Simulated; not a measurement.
# PbSe (Clausthalite, Fm-3m): zone-centre modes under pressure

Aim: how do the optical modes of PbSe (Clausthalite, Fm-3m) move with volume?

Main program and level: unnamed code; DFT PBE, scalar-relativistic, plane waves, PAW; PAW set soft_1.

**1. The starting structure**

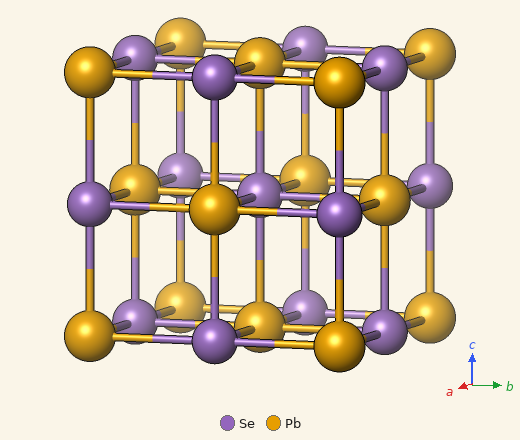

Start, viewed slightly off an axis; selenium purple, lead orange. This picture shows the conventional cell, with its axes. Some periodic images of atoms are drawn too.

**2. Relaxation**

The cell and atoms are relaxed, since residual forces and stress would shift the frequencies.

File input.yaml:

```yaml
crystal:
  lattice:
    - [0.0, 3.06065, 3.06065]
    - [3.06065, 0.0, 3.06065]
    - [3.06065, 3.06065, 0.0]
  atoms:
    - { symbol: Se, position: [0.5, 0.5, 0.5] }
    - { symbol: Pb, position: [0.0, 0.0, 0.0] }
kpoints:
  mp_grid: { grid: [10, 10, 10] }
hamiltonian:
  xc: pbe
  pseudopotentials: { kind: paw, paw: { folder: soft_1 } }
scf:
  occupations: { method: gaussian, width: 0.01 }
output:
  forces: true
  stress: true
  eigenvalues: true
  write_density: true
  write_potential: true
  elf: true
  volumetric_format: npy
relax:
  adjacent_minimum: "off"
  f_tol: 0.005
  max_steps: 80
  cell: { stress_tol: 0.05 }
```

On the command line:

```sh
$ dft run input.yaml --threads 4 --pin off --max-ram 10240MiB --backend cpu --events-out ev --progress --plain --runs-dir out
```

Numbers of over 12 decimals in the logs are rounded to 6 here.

The log of the run:

```text
Engine: dft, x86_64-unknown-linux-gnu
Pseudopotentials: kind: paw
Pseudopotential: Se, paw, valence charge 16, recommended cutoff 420 eV (normal), soft_1/Se.paw
Pseudopotential: Pb, paw, valence charge 14, recommended cutoff 420 eV (normal), soft_1/Pb.paw
Functional definition: PBE
  parameter kappa = 0.804
  parameter beta = 0.066725
  exchange = pbe_x(kappa = kappa, mu = beta*pi^2/3)
  correlation = pbe_c(beta = beta)
Crystal: 2 atoms, lattice volume = 57.342 Å³
Basis set: ecut = 420 eV, 1139 PW (Γ), exchange–correlation on 60×60×60 points (8 copies of the dense FFT grid, shifted against one another)
Bands: 19, of which v1, the nominal top of the filled ones, is band 15 counted from 1 (14 counted from 0)
Symmetry: 48 space group operations
Space group: Fm-3m (ITA 225), of the structure as read, at distance tolerance 3.9e-5 Å
k-points: 47 of 1000
Non-local potential: Se, projectors of the file, l = 0: 2, l = 1: 2, l = 2: 3, l = 3: 1
Non-local potential: Pb, projectors of the file, l = 0: 2, l = 1: 2, l = 2: 2, l = 3: 1
PAW form: soft (Blöchl's): semilocal exchange-correlation on the pseudo side does not see the compensation charge
PAW one-centre angular grid: Se, 590 points (default); XC on 64 Gauss nodes
PAW one-centre angular grid: Pb, 590 points (default); XC on 64 Gauss nodes
Initial density: superposition of atomic densities (chi_scale 0.1, normalization cell, long waves kept (reshape's long-wave potential 0.00 eV rms))
Initial wavefunctions: pseudopotential atomic-orbital guess
Functional: x = pbe(κ = 0.804, μ = 0.219515), c = pbe(β = 0.066725)
SCF iter   1: F=—  HF=-17379.120432 eV  |F-HF|=—  |Δ(HF+E_count)|=         —  Δρ=2.12e-2  dr2=4.06e-1  ethr=3.10e-3  ⟨swp⟩=7.2  Hψ=4697  notcnv=0
preconditioner: auto → none  [insulator: Δε(μ)=0.450 eV  Ē_g=15.248 eV  σ=0.010 eV  W_gap=1.00  n_scr=14 (ndim 8)  ℏωp=21.9 eV  f_vac=0.000  D(μ)=0.00/eV (n_scr^D=0)  ε∞_Penn≈3.1]
SCF iter   2: F=—  HF=-17379.050653 eV  |F-HF|=—  |Δ(HF+E_count)|=   6.98e-2  Δρ=1.07e-2  dr2=1.01e-1  ethr=1.35e-3  ⟨swp⟩=2.0  Hψ=1452  notcnv=0
SCF iter   3: F=—  HF=-17379.032022 eV  |F-HF|=—  |Δ(HF+E_count)|=   1.86e-2  Δρ=1.44e-3  dr2=1.03e-3  ethr=3.38e-4  ⟨swp⟩=2.6  Hψ=1314  notcnv=0
SCF iter   4: F=—  HF=-17379.031315 eV  |F-HF|=—  |Δ(HF+E_count)|=   7.07e-4  Δρ=3.86e-4  dr2=2.64e-5  ethr=3.43e-6  ⟨swp⟩=2.2  Hψ=2128  notcnv=0
SCF iter   5: F=—  HF=-17379.031382 eV  |F-HF|=—  |Δ(HF+E_count)|=   6.76e-5  Δρ=1.04e-4  dr2=3.29e-6  ethr=8.80e-8  ⟨swp⟩=2.0  Hψ=1783  notcnv=0
SCF iter   6: F=—  HF=-17379.031385 eV  |F-HF|=—  |Δ(HF+E_count)|=   2.76e-6  Δρ=2.71e-5  dr2=1.47e-7  ethr=1.10e-8  ⟨swp⟩=2.0  Hψ=1598  notcnv=0
SCF iter   7: F=-17379.031386 eV  HF=-17379.031386 eV  |F-HF|=5.57e-9  |Δ(HF+E_count)|=   6.71e-7  Δρ=4.09e-6  dr2=5.71e-9  ethr=3.33e-10  ⟨swp⟩=9.1  Hψ=6145  notcnv=0
SCF 1 converged in 7 iterations: F = -17379.031386 eV  dr2 = 5.71e-9
  greatest PAW one-centre occupation: 1.000 electrons in one spin orbital (limit 2), on the Se atom at site 0 (counted from 0), in its partial waves of l = 2
relax step   1: F+E_penalty+E_count = -17379.03138568 eV  Δ(F+E_penalty+E_count) = +0.000e0 eV  max|allowed force component| = 4.142e-30 eV/Å  Δτ_max = 0.0000 Å  P = +2.434 GPa  Ω = 57.342 Å³  (7 SCF iters, dr2 threshold 1.00e-7 eV, accepted)
Crystal: 2 atoms, lattice volume = 61.386 Å³
Basis set: ecut = 420 eV, 1243 PW (Γ), exchange–correlation on 60×60×60 points (8 copies of the dense FFT grid, shifted against one another)
Initial density: handed on by an earlier stage of this run
Initial wavefunctions: those handed on with the density
iter 1 solved again at ethr=8.52e-6 eV; its pass at ethr=3.10e-3 eV (dr2=2.56e-3 eV) is discarded
SCF iter   1: F=—  HF=-17379.047255 eV  |F-HF|=—  |Δ(HF+E_count)|=         —  Δρ=1.42e-3  dr2=2.32e-3  ethr=8.52e-6  ⟨swp⟩=2.9  Hψ=6540  notcnv=0
preconditioner: auto → none  [insulator: Δε(μ)=0.515 eV  Ē_g=15.088 eV  σ=0.010 eV  W_gap=1.00  n_scr=14 (ndim 8)  ℏωp=21.2 eV  f_vac=0.037  D(μ)=0.00/eV (n_scr^D=0)  ε∞_Penn≈3.0]
SCF iter   2: F=—  HF=-17379.047047 eV  |F-HF|=—  |Δ(HF+E_count)|=   2.08e-4  Δρ=7.84e-4  dr2=5.42e-4  ethr=7.73e-6  ⟨swp⟩=3.0  Hψ=1457  notcnv=0
SCF iter   3: F=—  HF=-17379.047064 eV  |F-HF|=—  |Δ(HF+E_count)|=   1.73e-5  Δρ=3.46e-4  dr2=9.96e-5  ethr=1.81e-6  ⟨swp⟩=2.4  Hψ=1702  notcnv=0
SCF iter   4: F=—  HF=-17379.047095 eV  |F-HF|=—  |Δ(HF+E_count)|=   3.11e-5  Δρ=5.96e-5  dr2=1.75e-6  ethr=3.32e-7  ⟨swp⟩=2.3  Hψ=1474  notcnv=0
SCF iter   5: F=-17379.047097 eV  HF=-17379.047097 eV  |F-HF|=1.61e-7  |Δ(HF+E_count)|=   1.50e-6  Δρ=2.36e-5  dr2=1.69e-7  ethr=6.67e-10  ⟨swp⟩=11.2  Hψ=8639  notcnv=0
SCF 2 converged in 5 iterations: F = -17379.047097 eV  dr2 = 1.69e-7
  Residual-converged pass: ⟨swp⟩=1.0  Hψ=1084  notcnv=0  max |occ|·‖R‖ = 7.0e-9 eV (tolerance 1.0e-8 eV)  dr2=1.69e-7  dr2_onsite=8.25e-8  max |Δocc| = 3.1e-284
relax step   2: F+E_penalty+E_count = -17379.04709698 eV  Δ(F+E_penalty+E_count) = -1.571e-2 eV  max|allowed force component| = 1.249e-30 eV/Å  Δτ_max = 0.0000 Å  P = -0.943 GPa  Ω = 61.386 Å³  energy of the carried Pulay correction = -5.029e-4 eV  (5 SCF iters, dr2 threshold 2.00e-7 eV, accepted)
Crystal: 2 atoms, lattice volume = 60.200 Å³
iter 1 solved again at ethr=9.20e-7 eV; its pass at ethr=3.10e-3 eV (dr2=2.76e-4 eV) is discarded
SCF iter   1: F=—  HF=-17379.051093 eV  |F-HF|=—  |Δ(HF+E_count)|=         —  Δρ=3.96e-4  dr2=1.75e-4  ethr=9.20e-7  ⟨swp⟩=3.0  Hψ=6429  notcnv=0
preconditioner: auto → none  [insulator: Δε(μ)=0.441 eV  Ē_g=15.165 eV  σ=0.010 eV  W_gap=1.00  n_scr=14 (ndim 8)  ℏωp=21.4 eV  f_vac=0.026  D(μ)=0.00/eV (n_scr^D=0)  ε∞_Penn≈3.0]
SCF iter   2: F=—  HF=-17379.051069 eV  |F-HF|=—  |Δ(HF+E_count)|=   2.40e-5  Δρ=2.20e-4  dr2=3.80e-5  ethr=5.82e-7  ⟨swp⟩=2.0  Hψ=1251  notcnv=0
SCF iter   3: F=—  HF=-17379.051069 eV  |F-HF|=—  |Δ(HF+E_count)|=   2.15e-7  Δρ=9.15e-5  dr2=6.63e-6  ethr=1.27e-7  ⟨swp⟩=2.2  Hψ=1205  notcnv=0
SCF iter   4: F=-17379.051070 eV  HF=-17379.051070 eV  |F-HF|=4.61e-8  |Δ(HF+E_count)|=   1.01e-6  Δρ=1.43e-5  dr2=1.42e-7  ethr=6.67e-10  ⟨swp⟩=8.2  Hψ=7119  notcnv=0
SCF 3 converged in 4 iterations: F = -17379.051070 eV  dr2 = 1.42e-7
relax step   3: F+E_penalty+E_count = -17379.05107022 eV  Δ(F+E_penalty+E_count) = -3.973e-3 eV  max|allowed force component| = 1.578e-29 eV/Å  Δτ_max = 0.0000 Å  P = -0.077 GPa  Ω = 60.200 Å³  energy of the carried Pulay correction = -3.613e-4 eV  (4 SCF iters, dr2 threshold 2.00e-7 eV, accepted)
[...]
relax step   4: F+E_penalty+E_count = -17379.05110742 eV  Δ(F+E_penalty+E_count) = -3.720e-5 eV  max|allowed force component| = 1.709e-30 eV/Å  Δτ_max = 0.0000 Å  P = +0.002 GPa  Ω = 60.097 Å³  energy of the carried Pulay correction = -3.488e-4 eV  (4 SCF iters, dr2 threshold 1.49e-8 eV, accepted)
Initial wavefunctions: pseudopotential atomic-orbital guess (no wavefunctions were taken with the density)
iter 1 solved again at ethr=5.80e-8 eV; its pass at ethr=3.10e-3 eV (dr2=1.74e-5 eV) is discarded
SCF iter   1: F=—  HF=-17379.044199 eV  |F-HF|=—  |Δ(HF+E_count)|=         —  Δρ=7.42e-4  dr2=1.23e-5  ethr=5.80e-8  ⟨swp⟩=3.2  Hψ=7326  notcnv=0
preconditioner: auto → none  [insulator: Δε(μ)=0.444 eV  Ē_g=15.170 eV  σ=0.010 eV  W_gap=1.00  n_scr=14 (ndim 8)  ℏωp=21.4 eV  f_vac=0.026  D(μ)=0.00/eV (n_scr^D=0)  ε∞_Penn≈3.0]
SCF iter   2: F=—  HF=-17379.049697 eV  |F-HF|=—  |Δ(HF+E_count)|=   5.50e-3  Δρ=3.73e-4  dr2=5.14e-6  ethr=4.09e-8  ⟨swp⟩=2.0  Hψ=1312  notcnv=0
SCF iter   3: F=—  HF=-17379.050883 eV  |F-HF|=—  |Δ(HF+E_count)|=   1.19e-3  Δρ=2.12e-4  dr2=7.35e-7  ethr=1.71e-8  ⟨swp⟩=2.0  Hψ=1128  notcnv=0
SCF iter   4: F=—  HF=-17379.051424 eV  |F-HF|=—  |Δ(HF+E_count)|=   5.41e-4  Δρ=4.98e-5  dr2=5.88e-8  ethr=2.45e-9  ⟨swp⟩=2.0  Hψ=1590  notcnv=0
SCF iter   5: F=—  HF=-17379.051454 eV  |F-HF|=—  |Δ(HF+E_count)|=   3.05e-5  Δρ=6.60e-6  dr2=3.15e-9  ethr=1.96e-10  ⟨swp⟩=2.0  Hψ=1598  notcnv=0
SCF iter   6: F=—  HF=-17379.051455 eV  |F-HF|=—  |Δ(HF+E_count)|=   5.00e-7  Δρ=6.55e-7  dr2=1.03e-10  ethr=1.05e-11  ⟨swp⟩=2.0  Hψ=1087  notcnv=0
SCF iter   7: F=-17379.051455 eV  HF=-17379.051455 eV  |F-HF|=0.00e0  |Δ(HF+E_count)|=   3.13e-9  Δρ=7.77e-8  dr2=7.33e-12  ethr=1.00e-12  ⟨swp⟩=6.2  Hψ=4049  notcnv=0
SCF 5 converged in 7 iterations: F = -17379.051455 eV  dr2 = 7.33e-12
relax step   5: F+E_penalty+E_count = -17379.05145482 eV  Δ(F+E_penalty+E_count) = -3.474e-4 eV  max|allowed force component| = 3.024e-30 eV/Å  Δτ_max = 0.0000 Å  P = +0.001 GPa  Ω = 60.097 Å³  stress off target by 1.08e-3 GPa  SCF on the basis re-selected at this cell (its energy is not comparable with the rows above)  (7 SCF iters)
basis re-selected at this cell: Δ(F+E_penalty+E_count) = -3.474e-4 eV, ΔP = -0.001 GPa vs the last step (what re-selecting the basis moved, of the pressure what is left beyond the Pulay correction that the steps carried, after the strain that the cell walked since its last selection, with what the two solves' SCF thresholds leave and, on support functions, any second-order correction that the steps lacked; it is no m [...]
SCF converged after 7 iterations
Free energy (F): -17379.051455 eV
Harris-Foulkes:  -17379.051455 eV  (|F-HF|=0.00e0)
Internal energy: -17379.051455 eV  (E = F + TS)
E sigma→0 (E₀):  -17379.051455 eV
Fermi energy:    8.398256 eV
--- Per-component energies (eV) ---
  E_band       = -444.837694
  E_kinetic    = 401.652316
  E_local      = -3793.809089  (includes V_loc(G=0)·N_el)
  E_nonlocal   = -49.219472
  E_hartree    = 1839.663702
  E_xc         = -291.493776
  E_vxc        = -228.828522  (∫ρ·V_xc dr)
  E_paw        = -12520.877986  (= ΣΔE_a)
  E_vpaw       = -453.960053  (= ΣTr[D̂ρ^β])
  E_aug_tail   = -0.000369  (compensation charges beyond the density's cutoff)
  E_ewald      = -2964.966782
  E_smearing   = -0.000000  (= −TS)
  E_closure    = 0.000000  (closes the sum)
  Σ components = -17379.051455   (vs F -17379.051455, Δ=0.00e0)
--- Forces (eV/Å), atoms counted from 1 ---
  atom   1  Se    -0.00000000     0.00000000    -0.00000000
  atom   2  Pb    -0.00000000    -0.00000000     0.00000000
  max |Σ_I F_I| component: 4.60e-30 eV/Å
--- Stress (GPa, compression-positive) ---
        0.001082      -0.000000      -0.000000
       -0.000000       0.001082      -0.000000
       -0.000000      -0.000000       0.001082
  P = ⅓ Tr σ = 0.0011 GPa (0.011 kbar)
--- Band table (eV; the first three rows and the last of 47) ---
  k-point 0: bands = [... 11 lower, 1.8349, 6.5435, 6.5435, 6.5435, 12.8218, 12.8218, 12.8218, 14.8357]
  k-point 1: bands = [... 11 lower, 1.6164, 6.5677, 6.5677, 6.6934, 12.1117, 12.3991, 12.3991, 14.6866]
  k-point 2: bands = [... 11 lower, 1.0734, 6.6397, 6.6397, 7.0451, 10.9378, 11.5711, 11.5711, 14.6621]
  k-point 46: bands = [... 11 lower, 0.4044, 4.0911, 4.5863, 7.1670, 10.5627, 12.8439, 13.4075, 15.0875]
--- Relaxed structure (4 steps of the walk, 4 accepted, 1 SCFs on fresh bases) ---
  F+E_penalty+E_count = -17379.05145482 eV   max|allowed force component| = 3.024e-30 eV/Å   (the final SCF, on the basis selected at the relaxed cell)
  cell:  # Å, volume = 60.0966 Å³
    - [0, 3.108899, 3.108899]
    - [3.108899, 0, 3.108899]
    - [3.108899, 3.108899, 0]
  atoms:
    - { symbol: Se, position: [0.5, 0.5, 0.5] }
    - { symbol: Pb, position: [0, 0, 0] }
```

The job ended after 15 s (4 threads of Intel Xeon at 2.50GHz (Skylake/Cascade Lake), shared host; peak memory 0.43 GiB).

Relaxation path:

| step | energy less that of the first step (eV) | largest force component (eV/Å) | pressure (GPa) | volume (Å³) |
| --- | --- | --- | --- | --- |
| 1 | 0.0000 | 0.0000 | 2.43 | 57.34 |
| 2 | -0.0157 | 0.0000 | -0.94 | 61.39 |
| 3 | -0.0197 | 0.0000 | -0.08 | 60.20 |
| 4 | -0.0197 | 0.0000 | 0.00 | 60.10 |
| 5* | -0.0201 | 0.0000 | 0.00 | 60.10 |

Relaxation steps marked * repeat the geometry before them on a plane-wave basis chosen anew for their cell, so energy and pressure can jump there.

Forces are held to the 48 operations that the run works with; a distortion that breaks them can't arise in this run.

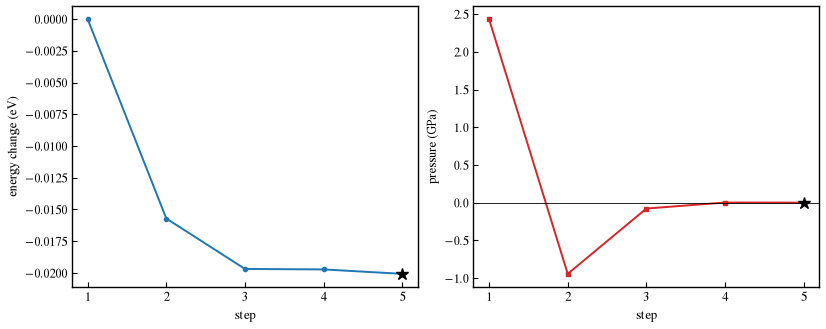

Energy and pressure along the relaxation. Stars mark steps on a basis chosen anew.

| conventional cell, symmetrised | before | after | change |
| --- | --- | --- | --- |
| a (Å) | 6.121 | 6.218 | +1.6 % |
| b (Å) | 6.121 | 6.218 | +1.6 % |
| c (Å) | 6.121 | 6.218 | +1.6 % |
| volume (Å³/atom) | 28.67 | 30.05 | +4.8 % |

The relaxed structure:

```cif
data_structure
_symmetry_space_group_name_H-M 'P 1'
_symmetry_Int_Tables_number 1
_cell_length_a 4.3966
_cell_length_b 4.3966
_cell_length_c 4.3966
_cell_angle_alpha 60.000
_cell_angle_beta 60.000
_cell_angle_gamma 60.000
_cell_volume 60.10
loop_
_atom_site_label
_atom_site_type_symbol
_atom_site_fract_x
_atom_site_fract_y
_atom_site_fract_z
_atom_site_occupancy
Se1 Se 0.50000 0.50000 0.50000 1
Pb2 Pb 0.00000 0.00000 0.00000 1
```

Numbers from this step:

* pressure: 0.001082 GPa
* gap on the k-mesh: 0.4403 eV
* volume per atom: 30.05 Å³

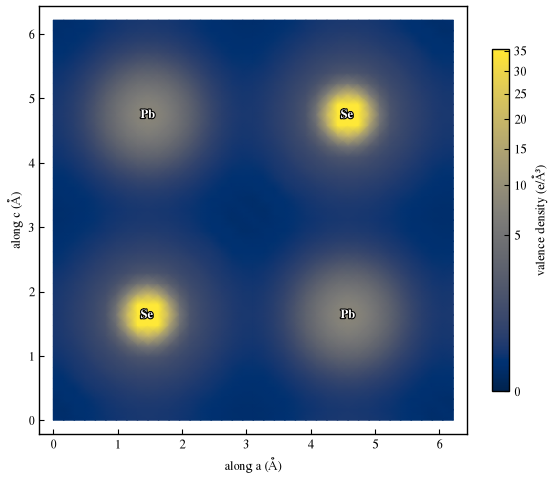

Valence density in the ac plane of the conventional cell at fractional y = 0.000, with atoms of Se and Pb within 0.2 Å of it. It is the smooth field of the valence electrons, not physical close to the nuclei. The map starts off the cell's origin, so that atoms lie inside it. The colour scale is stretched toward low values.

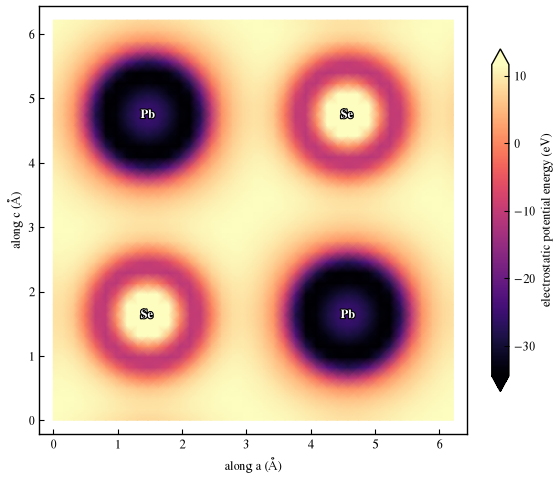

Electrostatic potential energy in the ac plane of the conventional cell at fractional y = 0.000, with atoms of Se and Pb within 0.2 Å of it. With pseudopotentials it is smooth inside the atoms' cores, unlike the true potential. The map starts off the cell's origin, so that atoms lie inside it.

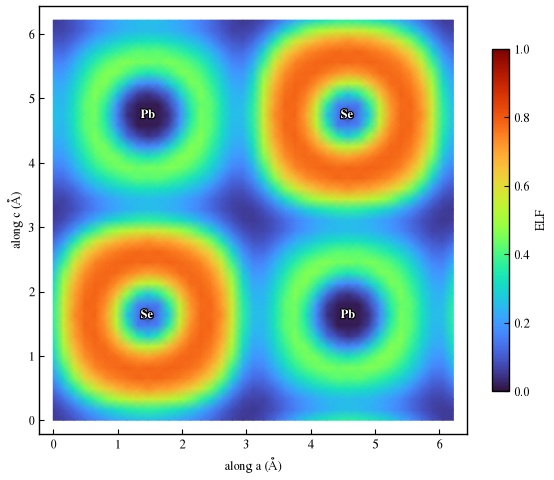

ELF in the ac plane of the conventional cell at fractional y = 0.000, with atoms of Se and Pb within 0.2 Å of it. It is the smooth field of the valence electrons, not physical close to the nuclei. The map starts off the cell's origin, so that atoms lie inside it.

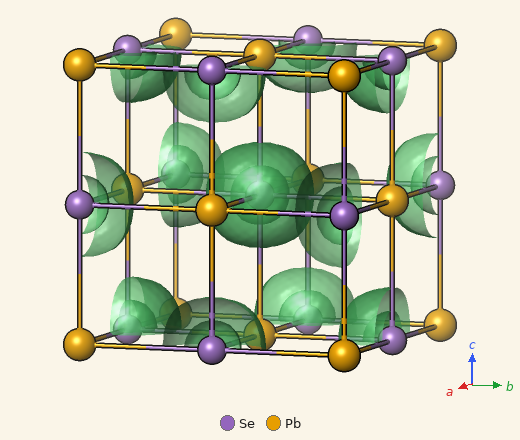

Surface of ELF = 0.71.

In this step the volume went from 28.67 to 30.05 Å³/atom.

**3. Tight relaxation**

A first tight relaxation and response on 12×12×12 k points, not shown, drew a warning on the mesh, so the tight relaxation is repeated on 16×16×16 points.

File input.yaml:

```yaml
crystal:
  lattice:
    - [0.0, 3.1088988503, 3.1088988503]
    - [3.1088988503, 0.0, 3.1088988503]
    - [3.1088988503, 3.1088988503, 0.0]
  atoms:
    - { symbol: Se, position: [0.5, 0.5, 0.5] }
    - { symbol: Pb, position: [0.0, 0.0, 0.0] }
kpoints:
  mp_grid: { grid: [16, 16, 16] }
hamiltonian:
  xc: pbe
  pseudopotentials: { kind: paw, paw: { folder: soft_1 } }
scf:
  occupations: { method: fixed }
output:
  forces: true
  stress: true
  eigenvalues: true
relax:
  adjacent_minimum: "off"
  f_tol: 0.001
  max_steps: 60
  cell: { stress_tol: 0.01 }
```

The log of the run:

```text
[...]
Crystal: 2 atoms, lattice volume = 60.097 Å³
Basis set: ecut = 420 eV, 1211 PW (Γ), exchange–correlation on 60×60×60 points (8 copies of the dense FFT grid, shifted against one another)
Bands: 19, of which v1, the nominal top of the filled ones, is band 15 counted from 1 (14 counted from 0)
Symmetry: 48 space group operations
[...]
k-points: 145 of 4096
[...]
k-point 144: bands = [... 11 lower, 0.3597, 4.3288, 4.3288, 7.5077, 10.1402, 13.1277, 13.1277, 15.8628]
--- Relaxed structure (1 steps of the walk, 1 accepted, 1 SCFs on fresh bases) ---
[...]
cell:  # Å, volume = 60.0966 Å³
    - [0.0, 3.1088988503, 3.1088988503]
    - [3.1088988503, 0.0, 3.1088988503]
    - [3.1088988503, 3.1088988503, 0.0]
  atoms:
    - { symbol: Se, position: [0.5, 0.5, 0.5] }
    - { symbol: Pb, position: [0.0, 0.0, 0.0] }
[key lines of the parts left out:]
SCF converged after 6 iterations
Free energy (F): -17379.051282 eV
Fermi energy:    8.178268 eV
P = ⅓ Tr σ = 0.0040 GPa (0.040 kbar)
```

It took 19 s on 4 threads; peak memory 0.49 GiB; 40 s of CPU time.

Little changed from the start: no atom moved by 0.005 Å and no cell edge by 0.1 %.

Numbers from this step:

```
pressure          : 0.004046 GPa
gap on the k-mesh : 0.4402 eV
```

The forces vanish by symmetry and the pressure is 0.004 GPa, within the tolerances set. The cell now holds 30.05 Å³/atom.

[end of part 1 of 3]

[Logs are printed without paths, hosts, clocks, repeated set-up lines and the standing remarks that a program may print on its own settings, such as how far it seeks lower states.]

[Hosts, paths, dates, database ids (printed as entryN), source tags and the programs' standing remarks are cut or masked in the printed files.]
